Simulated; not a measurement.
# The vacancy V_Ca in CaO (Fm-3m) at charge 0, part 2 of 2

One charge state (0) of a vacancy in CaO (Fm-3m), run in a cell of 54 host atoms with 1 Ca taken out.

Plane-wave PAW DFT, r2SCAN; relaxation and single points of a defect supercell.

So far: The starting structure; Relaxation, r2SCAN.

### 2. Relaxation, r2SCAN (continued)

Level of this step: plane-wave PAW DFT, r2SCAN; relaxation of all atoms of a defect supercell; PAW set soft_1.

Relaxation path:

| step | energy less that of the first step (eV) | largest force component (eV/Å) |
| --- | --- | --- |
| 1 | 0.0000 | 1.4916 |
| 2 | -1.3646 | 0.5968 |
| 3 | -1.5381 | 0.0226 |
| 4 | -1.5381 | 0.0219 |
| 5 | -1.5385 | 0.0027 |

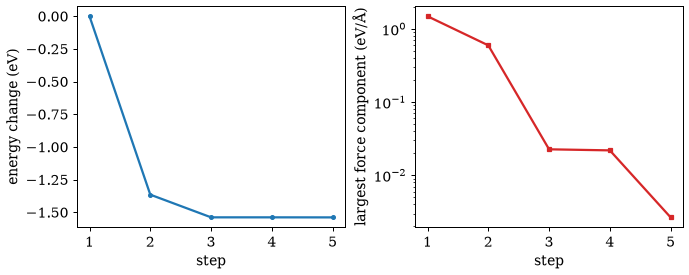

Energy and largest force along the relaxation.

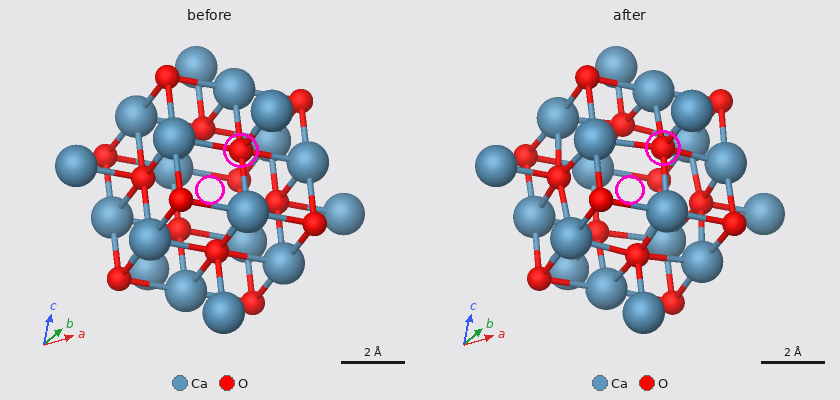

Before and after: the atoms that start within 5 Å of the centre. O46, which moves most, is ringed if it is among them. A ring with no atom in it marks the empty centre.

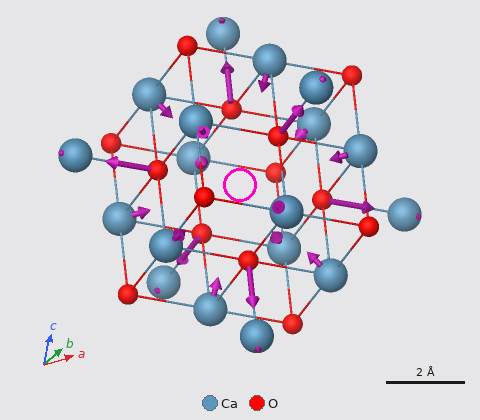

Displacements in the relaxation from the typed sites near the centre, exaggerated, the mean shift taken out; the longest in the cell stands for 0.16 Å. A ring marks the centre wherever it is empty.

The atoms that moved most (Å, from the sites as typed, ahead of the random displacement, the mean shift of all atoms taken out):

| atom | dx | dy | dz | length |
| --- | --- | --- | --- | --- |
| O46 | 0.001 | 0.159 | 0.001 | 0.159 |
| O34 | 0.159 | 0.001 | 0.001 | 0.159 |
| O28 | -0.001 | 0.000 | -0.159 | 0.159 |
| O44 | -0.159 | 0.000 | -0.001 | 0.159 |
| O50 | 0.000 | 0.001 | 0.158 | 0.158 |
| O32 | 0.000 | -0.158 | -0.001 | 0.158 |
| Ca21 | -0.045 | 0.045 | 0.000 | 0.064 |
| Ca13 | 0.045 | 0.000 | -0.045 | 0.064 |

The largest force component ends at 0.0027 eV/Å, within the tolerance of 0.02 eV/Å. The energy fell by 1.54 eV, counted from the randomly displaced start.

The atoms nearest to the centre after the run:

| atom | distance (Å) |
| --- | --- |
| O46 | 2.517 |
| O34 | 2.519 |
| O50 | 2.520 |
| O28 | 2.521 |
| O44 | 2.521 |
| O32 | 2.523 |
| Ca52 | 3.274 |
| Ca47 | 3.274 |
| Ca15 | 3.275 |
| Ca9 | 3.275 |
| Ca35 | 3.276 |
| Ca39 | 3.276 |
| Ca13 | 3.277 |
| Ca21 | 3.278 |
| Ca45 | 3.278 |
| Ca37 | 3.279 |

### 3. Levels and charges at this geometry

The relaxed structure is kept and the sampling changed to a 2×2×2 shifted mesh. This run also reports how far each state near the gap is spread.

The sampling is now a 2×2×2 shifted mesh.

File q0.point/input.yaml:

```yaml
crystal:
  checkpoint: "../q0.relax_smeared.run"
  host: checkpoint
basis:
  ecutwfc: 500
  xc_grid: 2
hamiltonian:
  xc: r2scan
  pseudopotentials: { kind: paw, paw: { folder: soft_1 } }
kpoints:
  mp_grid: { grid: [2, 2, 2], shift: [0.5, 0.5, 0.5] }
scf:
  occupations: { method: fermi_dirac, width: 0.01 }
  max_iter: 60
output:
  forces: true
  eigenvalues: true
  charged_corrections:
    epsilon: 3.85
    static_epsilon: 16.67
    defect_position: [0.666667, 0.666667, 0.333333]
  eigenstates: { localisation: true }
  populations: true
  band_densities: [{ bands: [v1, v1] }, { bands: [c1, c1] }]
  write_density: true
  write_potential: true
  volumetric_format: npy
checkpoint:
  read: "../q0.relax_smeared.run"
  write: "../q0.point.run"
  compress: false
  write_wavefunctions: false
  write_every: 100000
```

On the command line:

```sh
dft run input.yaml --threads 4 --pin off --max-ram 15073MiB --backend cpu --events-out ev --progress --plain --runs-dir out
```

Numbers of over 12 decimals in the logs are rounded to 6 here.

Output:

```text
[...]
crystal.checkpoint: the structure is that of <dir>, a `relax` run, at its step 5: its result, under r2scan at a charge of 0 e; 53 atoms read, 0 with a starting moment; crystal.structure_sha256 for this input is
[...]
Crystal: 53 atoms, lattice volume = 711.349 Å³
Basis set: ecut = 500 eV, 18149 PW (Γ), exchange–correlation on 150×150×150 points (8 copies of the dense FFT grid, shifted against one another)
Bands: 264, of which v1, the nominal top of the filled ones, is band 211 counted from 1 (210 counted from 0)
Symmetry: 1 space group operations
[...]
k-points: 4 of 8 (time reversal used)
[...]
Stability of the state it starts from, as read at its close in the unpolarized treatment: not read negative (Ritz values of 1 − χ₀K, real part plus size of imaginary part, from 1.0 to 1.0, by its mixing steps under no symmetry)
[...]
SCF iter  14: F=-62808.854984 eV  HF=-62808.854984 eV  |F-HF|=7.72e-8  |Δ(HF+E_count)|=   2.21e-8  Δρ=2.56e-6  dr2=8.48e-8  dr2_τ=1.56e-9  ethr=2.37e-11  ⟨swp⟩=18.2  Hψ=8304  notcnv=0
SCF 1 converged in 14 iterations: F = -62808.854984 eV  dr2 = 8.48e-8
[...]
SCF converged after 14 iterations
Free energy (F): -62808.854984 eV
[...]
Internal energy: -62808.840574 eV  (E = F + TS)
E sigma→0 (E₀):  -62808.847779 eV
Entropy (-TS):   -0.014410 eV (-0.272 meV/atom)
Fermi energy:    7.315259 eV
[...]
--- Forces (eV/Å), atoms counted from 1 ---
  atom   1  Ca     0.01376796     0.01498002     0.00224864
  atom   2  O     -0.00530321    -0.00521266     0.00957774
  [... 6 atoms left out ...]
  atom   9  Ca    -0.01596217     0.01608487    -0.00063788
  [... 5 atoms left out ...]
  atom  15  Ca     0.00971307     0.01560077     0.01692837
  [... 12 atoms left out ...]
  atom  28  O      0.01712329     0.01719966     0.02288183
  [... 3 atoms left out ...]
  atom  32  O      0.01604842     0.02211150     0.01699460
  [... 1 atom left out ...]
  atom  34  O     -0.02216793    -0.01698344    -0.01712418
  [... 9 atoms left out ...]
  atom  44  O      0.02210097     0.01619034     0.01756496
  [... 1 atom left out ...]
  atom  46  O     -0.01681107    -0.02184788    -0.01744906
  atom  47  Ca    -0.00072955     0.01764742    -0.01468727
  [... 2 atoms left out ...]
  atom  50  O     -0.01604646    -0.01660178    -0.02143940
  [... 1 atom left out ...]
  atom  52  Ca     0.01671536     0.01659760     0.00960522
  [... 1 atom left out ...]
  max |Σ_I F_I| component: 1.29e-2 eV/Å
--- Band table (eV) ---
[...]
[... further k-points left out ...]
--- Löwdin populations: 53 sites ---
  site symbol       q [e]
     0     Ca      8.3244
     1      O      7.3340
  [... 6 atoms left out ...]
     8     Ca      8.3204
  [... 5 atoms left out ...]
    14     Ca      8.3203
  [... 12 atoms left out ...]
    27      O      7.2901
  [... 3 atoms left out ...]
    31      O      7.2901
  [... 1 atom left out ...]
    33      O      7.2898
  [... 9 atoms left out ...]
    43      O      7.2899
  [... 1 atom left out ...]
    45      O      7.2899
    46     Ca      8.3204
  [... 2 atoms left out ...]
    49      O      7.2898
  [... 1 atom left out ...]
    51     Ca      8.3203
  [... 1 atom left out ...]
  spilling = 0.018104 (of n_electrons = 422.000000)
--- Band densities, each state counted as filled ---
  window                                       electrons  max residual (eV)  cut levels
  bands: [v1, v1]                               2.000000             1.5e-6           1
  bands: [c1, c1]                               2.000000             1.5e-6           1
```

Run time: 1.9 min. Hardware: 4 threads of Arm Neoverse V2, shared host; peak memory 4.5 GiB.

In the SCF lines HF is the Harris–Foulkes energy and dr2 the Hartree energy of the density residual, in eV; the loop may stop once dr2 is under the threshold and the program's other checks hold. Hψ counts applications of the Hamiltonian.

Under r2SCAN at a 2×2×2 shifted mesh the largest force component on this structure is 0.02 eV/Å.

From eigenstates.tsv, first k-point; energies on the run's zero. The participation number counts the atoms that a state is spread over, of 53; bands count from 0.

| spin | band | energy (eV) | occupation | participation | largest share on | share |
| --- | --- | --- | --- | --- | --- | --- |
| both | 204 | 7.089 | 2.00 | 20.8 | O46 | 0.07 |
| both | 205 | 7.089 | 2.00 | 20.8 | O34 | 0.08 |
| both | 206 | 7.106 | 2.00 | 20.8 | O4 | 0.06 |
| both | 207 | 7.183 | 2.00 | 15.0 | O32 | 0.15 |
| both | 208 | 7.183 | 2.00 | 15.0 | O34 | 0.14 |
| both | 209 | 7.236 | 2.00 | 28.6 | O50 | 0.05 |
| both | 210 | 7.391 | 0.00 | 23.6 | O46 | 0.08 |
| both | 211 | 7.391 | 0.00 | 23.6 | O34 | 0.09 |
| both | 212 | 12.333 | 0.00 | 43.0 | Ca5 | 0.04 |
| both | 213 | 12.380 | 0.00 | 42.9 | Ca37 | 0.03 |
| both | 214 | 12.380 | 0.00 | 42.9 | Ca5 | 0.03 |

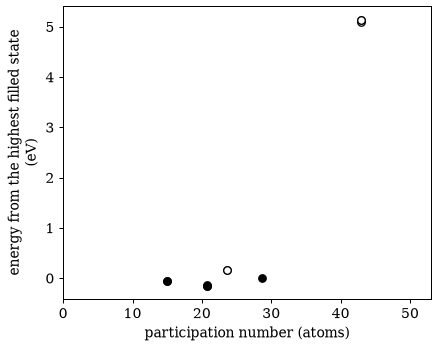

States next to the filling edge at the first k-point: energy against spread. Filled marks are occupied, open marks empty.

Valence electrons by atom (Löwdin), nearest atoms first, with the excess over far atoms of the same element, which can also hold differences between inequivalent host sites (the log counts sites from 0):

| atom | distance from the centre (Å) | electrons | excess |
| --- | --- | --- | --- |
| O46 | 2.52 | 7.290 | -0.043 |
| O34 | 2.52 | 7.290 | -0.043 |
| O50 | 2.52 | 7.290 | -0.043 |
| O28 | 2.52 | 7.290 | -0.043 |
| O44 | 2.52 | 7.290 | -0.043 |
| O32 | 2.52 | 7.290 | -0.043 |
| Ca52 | 3.27 | 8.320 | -0.006 |
| Ca47 | 3.27 | 8.320 | -0.006 |

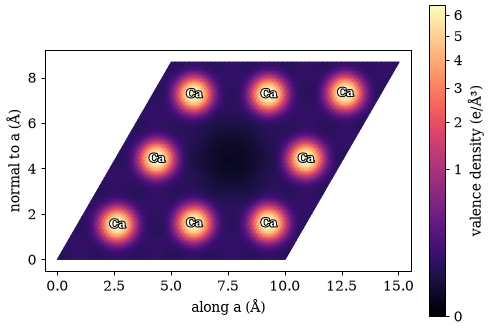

Valence density in the ac plane at fractional y = 0.667, through the centre, with atoms of Ca within 0.45 Å of it. It is the smooth field of the valence electrons, not physical close to the nuclei. The colour scale is stretched toward low values.

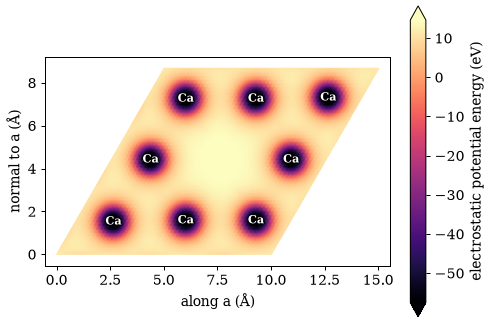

Electrostatic potential energy in the ac plane at fractional y = 0.667, through the centre, with atoms of Ca within 0.45 Å of it. With pseudopotentials it is smooth inside the atoms' cores, unlike the true potential.

From the caveats of place-levels on the r2SCAN run of this state at a 2×2×2 shifted mesh, each cut to its opening words:

- charge 0: its alignment with the host at atomic sites is doubtful: the cell is too small to show whether the defect's potential has decayed: take a larger one

### 4. Outcome

```json
{
  "charge": "0",
  "total moment": "none, the run has no spin polarisation",
  "energy over the lowest state of this charge, uncorrected": "0.12 eV",
  "energy gained in the first finished relaxation of this state as set up": "1.54 eV, from the randomly displaced start",
  "largest displacement from the ideal sites": "0.16 Å",
  "atoms nearest to the centre": "O 2.52, O 2.52, O 2.52, O 2.52, O 2.52, O 2.52 Å",
  "states at the filling edge": "filled in part"
}
```

What this shows: At charge 0 the cell relaxes by 1.54 eV from its start (a figure that depends in part on that start) in its first finished relaxation; after the last one (r2SCAN) atoms stand up to 0.16 Å from the ideal sites. place-levels (r2SCAN) holds charge 0 at 2 μB (lowest) and 0 μB (0.12 eV over the lowest), and puts (+1/0) at 0.00 eV (with band filling) and (0/−1) at 0.12 eV above the valence top, with a gap of 4.18 eV. Another run of this charge, with another spin or start, lies 0.12 eV lower under r2SCAN at a 2×2×2 shifted mesh, a margin that sampling or further relaxation can turn. The energy fell by 1.539 eV from the randomly displaced start; against the sites as typed, O46 ends farthest off, by 0.16 Å, once the mean shift is taken out. Under r2SCAN at a 2×2×2 shifted mesh, some levels at the filling edge are filled in part, under a smearing of 0.01 eV. Fixed occupations did not converge here, and a width of 0.01 eV did. Limits: r2SCAN makes the gap too small and tends to spread out bound carriers.

[Logs are printed without paths, hosts, clocks, repeated set-up lines and the standing remarks that a program may print on its own settings, such as how far it seeks lower states.]

[Hosts, paths, dates, database ids (printed as entryN), source tags and the programs' standing remarks are cut or masked in the printed files.]

[A defect's name tells the site on which it was built; relaxed atoms can leave that site.]

[For some hosts the program warned that the k-mesh of the response run may be too coarse for force constants and the static dielectric constant; such warnings are not shown here.]
